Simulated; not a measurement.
# AlPH₃ (doublet): correlated methods under varied settings at a displaced geometry (v2)

What do other methods and options give for AlPH₃ (doublet) at this geometry, and how long do they take?

The runs use an electronic-structure code, Gaussian basis; the settings change from run to run.

21 further runs of the same task are left out: 7 that didn't finish, 14 set aside as unsound or not needed.

### Step 1. The geometry

The geometry is a PBE0/def2-TZVP stationary point (not a proven minimum) with its atoms shifted at random (size 0.100 Å).

5 atoms, charge 0, spin multiplicity 2.

Atoms are counted from 1 here; the program's logs count them from 0.

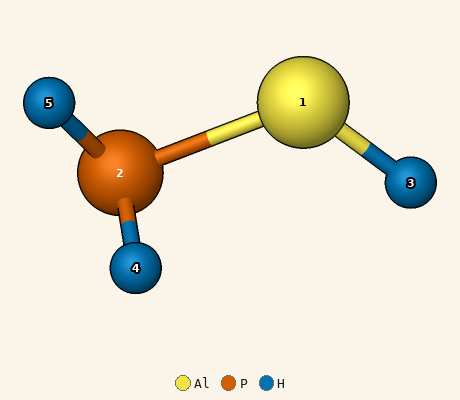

The geometry (aluminium yellow, phosphorus orange, hydrogen blue); atoms are numbered from 1 in the order of the file.

### Step 2. CASSCF(9,5)/cc-pVDZ

The input, in.yaml:

```yaml
crystal:
  periodic: [false, false, false]
  atoms:
    - {symbol: Al, position_ang: [0.129377, -0.120534, 1.249190]}
    - {symbol: P, position_ang: [-0.168245, 0.075848, -1.072823]}
    - {symbol: H, position_ang: [-0.053872, 1.237014, 2.065279]}
    - {symbol: H, position_ang: [1.117056, 0.859508, -1.097367]}
    - {symbol: H, position_ang: [0.643676, -1.200752, -1.439874]}
basis:
  gaussian: {orbitals: cc-pVDZ}
magnetization: {spin_polarized: false, initial_magnetization: 1}
correlation: {active_space: {window: {electrons: 9, orbitals: 5}}}
scf: {lower_state_search: off}
output: {forces: true}
```

The run is started by

```console
$ dft run in.yaml --threads 1 --pin off --events-out ev --progress --plain --max-ram 2393MiB
```

Output:

```text
Functional definition: HF
  name "HF"
  cite "Fock, Z. Phys. 61, 126 (1930) doi:10.1007/BF01340294"
  parent pbe
  exchange = exact_x
  correlation = 0
these checks for a lower state are left out or cut short: stability, starts, cluster_reference, orbital_swaps, neighbouring_geometries, increment
504 factors; integrals over basis functions are off by at most 1.0e-3 eV
mean field evaluation 1: about -15900.1954 eV, gradient 1.0e1 eV
mean field evaluation 2: about -15900.2160 eV, gradient 1.0e1 eV
mean field evaluation 4: about -15901.1857 eV, gradient 1.5e0 eV
mean field evaluation 8: about -15901.2150 eV, gradient 8.9e-2 eV
mean field -15901.21514993 eV, -584.3588785290 hartree, gradient 2.3e-6 eV, S^2 0.750000; 0 other end points of the search recorded, 0 dependent functions left out
reference -15901.21514993 eV, -584.3588785290 hartree; 16, 15 occupied and 35, 36 virtual orbitals, 504 factors
state -15901.21514993 eV, -584.3588785290 hartree
the calculation of the forces begins
Total energy: -15901.21514993 eV, -584.3588785290 hartree
Atom 0 at     0.129377    -0.120534     1.249190 Å, force    -0.030829    -0.100625     0.276222 eV/Å
Atom 1 at    -0.168245     0.075848    -1.072823 Å, force     2.788589    -1.158273    -0.868341 eV/Å
Atom 2 at    -0.053872     1.237014     2.065279 Å, force     0.019312     0.035229     0.033812 eV/Å
Atom 3 at     1.117056     0.859508    -1.097367 Å, force    -1.366077    -0.440209     0.002279 eV/Å
Atom 4 at     0.643676    -1.200752    -1.439874 Å, force    -1.410996     1.663878     0.556028 eV/Å
Dipole moment:     0.113677    -0.142338     0.179419 e Å
Checks for a lower state left out: stability, starts, cluster_reference, orbital_swaps, neighbouring_geometries, increment
```

It took 0.54 s on 1 thread of Arm Neoverse V1, shared host.

From the report: 5 determinants; active occupations 2.00, 2.00, 2.00, 2.00, 1.00. With so small a space the active step adds no correlation: the energy is the mean field's.

### Step 3. CASSCF(9,5)/STO-3G

Changes to in.yaml since step 2:

```diff
@@ -9,6 +9,5 @@
 basis:
-  gaussian: {orbitals: cc-pVDZ}
+  gaussian: {orbitals: STO-3G}
 magnetization: {spin_polarized: false, initial_magnetization: 1}
 correlation: {active_space: {window: {electrons: 9, orbitals: 5}}}
-scf: {lower_state_search: off}
 output: {forces: true}
```

Launched as before.

Output:

```text
Functional definition: HF
  name "HF"
  cite "Fock, Z. Phys. 61, 126 (1930) doi:10.1007/BF01340294"
  parent pbe
  exchange = exact_x
  correlation = 0
226 factors; integrals over basis functions are off by at most 7.1e-5 eV
mean field evaluation 1: about -15715.5479 eV, gradient 9.8e0 eV
mean field evaluation 2: about -15715.5722 eV, gradient 9.8e0 eV
mean field evaluation 4: about -15716.5533 eV, gradient 1.4e0 eV
mean field evaluation 8: about -15716.5975 eV, gradient 1.2e-2 eV
mean field -15716.59745236 eV, -577.5743032819 hartree, gradient 2.3e-6 eV, S^2 0.750000; 0 other end points of the search recorded, 0 dependent functions left out
reference -15716.59745236 eV, -577.5743032819 hartree; 16, 15 occupied and 5, 6 virtual orbitals, 226 factors
state -15716.59745236 eV, -577.5743032819 hartree
the calculation of the forces begins
Total energy: -15716.59745236 eV, -577.5743032819 hartree
Atom 0 at     0.129377    -0.120534     1.249190 Å, force    -0.477599     1.454286    -0.494782 eV/Å
Atom 1 at    -0.168245     0.075848    -1.072823 Å, force     5.383516    -1.711791     0.761359 eV/Å
Atom 2 at    -0.053872     1.237014     2.065279 Å, force     0.182736    -1.587819    -1.177648 eV/Å
Atom 3 at     1.117056     0.859508    -1.097367 Å, force    -2.750903    -1.298959    -0.143062 eV/Å
Atom 4 at     0.643676    -1.200752    -1.439874 Å, force    -2.337751     3.144284     1.054132 eV/Å
Dipole moment:     0.085169    -0.328602     0.436565 e Å
```

Wall time 0.18 s (1 thread of Arm Neoverse V1, shared host).

From the report: 5 determinants; active occupations 2.00, 2.00, 2.00, 2.00, 1.00. With so small a space the active step adds no correlation: the energy is the mean field's.

### Step 4. CASSCF(7,5)/6-31G*

Changes to in.yaml since step 3:

```diff
@@ -9,5 +9,5 @@
 basis:
-  gaussian: {orbitals: STO-3G}
+  gaussian: {orbitals: "6-31G*"}
 magnetization: {spin_polarized: false, initial_magnetization: 1}
-correlation: {active_space: {window: {electrons: 9, orbitals: 5}}}
+correlation: {active_space: {window: {electrons: 7, orbitals: 5}}}
 output: {forces: true}
```

Launched as before.

Output:

```text
Functional definition: HF
  name "HF"
  cite "Fock, Z. Phys. 61, 126 (1930) doi:10.1007/BF01340294"
  parent pbe
  exchange = exact_x
  correlation = 0
426 factors; integrals over basis functions are off by at most 9.4e-4 eV
mean field evaluation 1: about -15899.1113 eV, gradient 1.0e1 eV
mean field evaluation 2: about -15899.1363 eV, gradient 1.1e1 eV
mean field evaluation 4: about -15900.1222 eV, gradient 1.5e0 eV
mean field evaluation 8: about -15900.1502 eV, gradient 9.2e-2 eV
mean field -15900.15027455 eV, -584.3197450807 hartree, gradient 1.4e-6 eV, S^2 0.750000; 0 other end points of the search recorded, 0 dependent functions left out
reference -15900.15027455 eV, -584.3197450807 hartree; 16, 15 occupied and 28, 29 virtual orbitals, 426 factors
state -15900.68181222 eV, -584.3392787300 hartree
the calculation of the forces begins
Total energy: -15900.68181222 eV, -584.3392787300 hartree
Atom 0 at     0.129377    -0.120534     1.249190 Å, force    -0.080535    -0.070885     0.177537 eV/Å
Atom 1 at    -0.168245     0.075848    -1.072823 Å, force     2.740471    -0.604816    -0.546559 eV/Å
Atom 2 at    -0.053872     1.237014     2.065279 Å, force     0.018616     0.003854     0.007842 eV/Å
Atom 3 at     1.117056     0.859508    -1.097367 Å, force    -1.561032    -0.600136    -0.057184 eV/Å
Atom 4 at     0.643676    -1.200752    -1.439874 Å, force    -1.117520     1.271983     0.418364 eV/Å
Dipole moment:     0.123841    -0.159988     0.244629 e Å
```

Wall time 2.1 s (1 thread of Arm Neoverse V1, shared host).

From the report: 50 determinants; active occupations 2.00, 2.00, 1.97, 1.00, 0.04.

### Step 5. MP2 on ROHF/cc-pVDZ

Changes to in.yaml since step 4:

```diff
@@ -9,5 +9,4 @@
 basis:
-  gaussian: {orbitals: "6-31G*"}
+  gaussian: {orbitals: cc-pVDZ}
 magnetization: {spin_polarized: false, initial_magnetization: 1}
-correlation: {active_space: {window: {electrons: 7, orbitals: 5}}}
-output: {forces: true}
+correlation: {method: mp2, electrons: all}
```

Launched as before.

Output:

```text
Functional definition: HF
  name "HF"
  cite "Fock, Z. Phys. 61, 126 (1930) doi:10.1007/BF01340294"
  parent pbe
  exchange = exact_x
  correlation = 0
504 factors; integrals over basis functions are off by at most 1.0e-3 eV
mean field evaluation 1: about -15900.1954 eV, gradient 1.0e1 eV
mean field evaluation 2: about -15900.2160 eV, gradient 1.0e1 eV
mean field evaluation 4: about -15901.1857 eV, gradient 1.5e0 eV
mean field evaluation 8: about -15901.2150 eV, gradient 8.9e-2 eV
mean field -15901.21514993 eV, -584.3588785290 hartree, gradient 2.3e-6 eV, S^2 0.750000; 0 other end points of the search recorded, 0 dependent functions left out
mean field evaluation 16: about -15900.1947 eV, gradient 7.9e0 eV
reference -15901.21514993 eV, -584.3588785290 hartree; 16, 15 occupied and 35, 36 virtual orbitals, 504 factors
second order -5.12208216 eV of doubles, -0.01864170 eV of singles
Total energy: -15906.35587378 eV, -584.5477966463 hartree
```

Run time: 0.63 s. Hardware: 1 thread of Arm Neoverse V1, shared host.

### Step 6. NEVPT2(7,6)/6-31G*

Changes to in.yaml since step 5:

```diff
@@ -9,4 +9,5 @@
 basis:
-  gaussian: {orbitals: cc-pVDZ}
+  gaussian: {orbitals: "6-31G*"}
 magnetization: {spin_polarized: false, initial_magnetization: 1}
-correlation: {method: mp2, electrons: all}
+correlation: {method: sc_nevpt2, electrons: outside_noble_gas, active_space: {window: {electrons: 7, orbitals: 6}}}
+output: {forces: true}
```

Same command.

Output:

```text
Functional definition: HF
  name "HF"
  cite "Fock, Z. Phys. 61, 126 (1930) doi:10.1007/BF01340294"
  parent pbe
  exchange = exact_x
  correlation = 0
426 factors; integrals over basis functions are off by at most 9.4e-4 eV
mean field evaluation 1: about -15899.1113 eV, gradient 1.0e1 eV
mean field evaluation 2: about -15899.1363 eV, gradient 1.1e1 eV
mean field evaluation 4: about -15900.1222 eV, gradient 1.5e0 eV
mean field evaluation 8: about -15900.1502 eV, gradient 9.2e-2 eV
mean field -15900.15027455 eV, -584.3197450807 hartree, gradient 1.4e-6 eV, S^2 0.750000; 0 other end points of the search recorded, 0 dependent functions left out
reference -15900.15027455 eV, -584.3197450807 hartree; 16, 15 occupied and 28, 29 virtual orbitals, 426 factors
state -15901.18078171 eV, -584.3576155203 hartree
state -15901.18078171 eV, -584.3576155203 hartree; corrected -15904.19682377 eV, -584.4684530216 hartree
the calculation of the forces begins
Total energy: -15904.19682377 eV, -584.4684530216 hartree
Atom 0 at     0.129377    -0.120534     1.249190 Å, force    -0.064395    -0.124751    -0.008154 eV/Å
Atom 1 at    -0.168245     0.075848    -1.072823 Å, force     2.072880    -0.985429    -0.429696 eV/Å
Atom 2 at    -0.053872     1.237014     2.065279 Å, force     0.007403     0.103073     0.071528 eV/Å
Atom 3 at     1.117056     0.859508    -1.097367 Å, force    -0.942824    -0.295935    -0.026332 eV/Å
Atom 4 at     0.643676    -1.200752    -1.439874 Å, force    -1.073064     1.303043     0.392655 eV/Å
Dipole moment:     0.139852    -0.116484     0.198685 e Å
```

Wall time 2.1 s (1 thread of Arm Neoverse V1, shared host).

From the report: 300 determinants; active occupations 2.00, 1.97, 1.96, 1.00, 0.04, 0.03.

### Step 7. CCSD(T) on UHF/cc-pVDZ

The input, in.yaml:

```yaml
crystal:
  periodic: [false, false, false]
  atoms:
    - {symbol: Al, position_ang: [0.129377, -0.120534, 1.249190]}
    - {symbol: P, position_ang: [-0.168245, 0.075848, -1.072823]}
    - {symbol: H, position_ang: [-0.053872, 1.237014, 2.065279]}
    - {symbol: H, position_ang: [1.117056, 0.859508, -1.097367]}
    - {symbol: H, position_ang: [0.643676, -1.200752, -1.439874]}
basis:
  gaussian: {orbitals: cc-pVDZ, fitting: {mean_field: def2-universal-jkfit}}
magnetization: {spin_polarized: true, initial_magnetization: 1}
correlation: {method: ccsd_t, electrons: outside_noble_gas}
accuracy: high
```

The command is unchanged.

Output:

```text
Functional definition: HF
  name "HF"
  cite "Fock, Z. Phys. 61, 126 (1930) doi:10.1007/BF01340294"
  parent pbe
  exchange = exact_x
  correlation = 0
310 factors; integrals over basis functions are off by at most 4.4e-1 eV
mean field evaluation 1: about -15900.1987 eV, gradient 7.9e0 eV
mean field evaluation 2: about -15901.0453 eV, gradient 3.0e0 eV
mean field evaluation 4: about -15901.2428 eV, gradient 4.3e-1 eV
mean field evaluation 8: about -15901.2506 eV, gradient 1.1e-8 eV
mean field evaluation 16: about -15899.1563 eV, gradient 5.0e-1 eV
mean field evaluation 32: about -15899.1162 eV, gradient 7.0e-1 eV
mean field -15901.25057567 eV, -584.3601804011 hartree, gradient 1.1e-8 eV, S^2 0.756671; 1 other end points of the search recorded, 0 dependent functions left out
determinant -15901.25057567 eV, -584.3601804011 hartree, with singles and doubles -15907.03091750 eV, -584.5726040452 hartree
determinant -15899.17355421 eV, -584.2838512702 hartree, with singles and doubles -15905.13814090 eV, -584.5030457882 hartree
10 core orbitals not correlated: weight in the atoms' cores, before any rotation towards them, 1.000 or more for the frozen orbitals, at most 0.000 for the correlated occupied ones
reference -15901.25057567 eV, -584.3601804011 hartree; 6, 5 occupied and 35, 36 virtual orbitals, 310 factors
second order -4.76303138 eV of doubles, -0.00000000 eV of singles
cycle   1  -5.78050121 eV  change   -1.6e-4 eV  update   9.9e-4
cycle   2  -5.78064242 eV  change   -1.4e-4 eV  update   7.4e-4
cycle   3  -5.78056543 eV  change    7.7e-5 eV  update   3.2e-4
cycle   4  -5.78059099 eV  change   -2.6e-5 eV  update   1.7e-4
cycle   5  -5.78076748 eV  change   -1.8e-4 eV  update   7.3e-5
cycle   6  -5.78080552 eV  change   -3.8e-5 eV  update   4.2e-5
cycle   7  -5.78073684 eV  change    6.9e-5 eV  update   1.9e-5
cycle   8  -5.78073135 eV  change    5.5e-6 eV  update   5.7e-6
cycle   9  -5.78073603 eV  change   -4.7e-6 eV  update   3.1e-6
cycle  10  -5.78073755 eV  change   -1.5e-6 eV  update   1.2e-6
cycle  11  -5.78073754 eV  change    1.4e-8 eV  update   5.4e-7
cycle  12  -5.78073729 eV  change    2.5e-7 eV  update   1.8e-7
cycle  13  -5.78073723 eV  change    6.2e-8 eV  update   7.2e-8
cycle  14  -5.78073724 eV  change   -8.4e-9 eV  update   3.9e-8
cycle  15  -5.78073725 eV  change   -7.9e-9 eV  update   2.6e-8
cycle  16  -5.78073734 eV  change   -9.8e-8 eV  update   7.8e-8
cycle  17  -5.78073737 eV  change   -2.5e-8 eV  update   2.6e-8
cycle  18  -5.78073737 eV  change   -6.6e-9 eV  update   8.8e-9
cycle  19  -5.78073737 eV  change  -7.0e-11 eV  update   4.0e-9
cycle  20  -5.78073737 eV  change    1.4e-9 eV  update   2.0e-9
cycle  21  -5.78073737 eV  change   8.8e-10 eV  update  9.9e-10
perturbative correction -0.17792116 eV, -0.0065384819 hartree
Total energy: -15907.20923420 eV, -584.5791570631 hartree
```

Run time: 2.2 s. Hardware: 1 thread of Arm Neoverse V1, shared host.

From the report: ⟨S²⟩ of the determinant 0.757 (pure doublet: 0.75); correlation -5.9587 eV; T1 0.018; largest double amplitude 0.05.

### Step 8. All runs side by side

Where basis and cores are those of an earlier UCCSDT(Q)/cc-pVDZ run (-15907.2532 eV), and the state is the same kind, the miss against it is given.

```tsv
level	correlated	functions	energy (eV)	from UCCSDT(Q) (meV)	time
CASSCF(9,5)/cc-pVDZ		51	-15901.2151	6038.1	0.54 s
CASSCF(9,5)/STO-3G		21	-15716.5975		0.18 s
CASSCF(7,5)/6-31G*		44	-15900.6818		2.1 s
MP2 on ROHF/cc-pVDZ	all	51	-15906.3559		0.63 s
NEVPT2(7,6)/6-31G*	outside noble gas	44	-15904.1968		2.1 s
CCSD(T) on UHF/cc-pVDZ	outside noble gas	51	-15907.2092	44.0	2.2 s
```

### Step 9. Outcome

| quantity | value |
| --- | --- |
| runs | 6 |
| quickest | CASSCF(9,5)/STO-3G, 0.18 s |
| slowest | CCSD(T) on UHF/cc-pVDZ, 2.2 s |

What this shows: Total energies in different bases, with other cores or another treatment of relativity can't be set against each other. CCSD(T) on UHF/cc-pVDZ took 12 times as long as CASSCF(9,5)/STO-3G; the jobs differ in more than the method. Hartree-Fock, CASSCF and CASCI lack dynamic correlation by design.
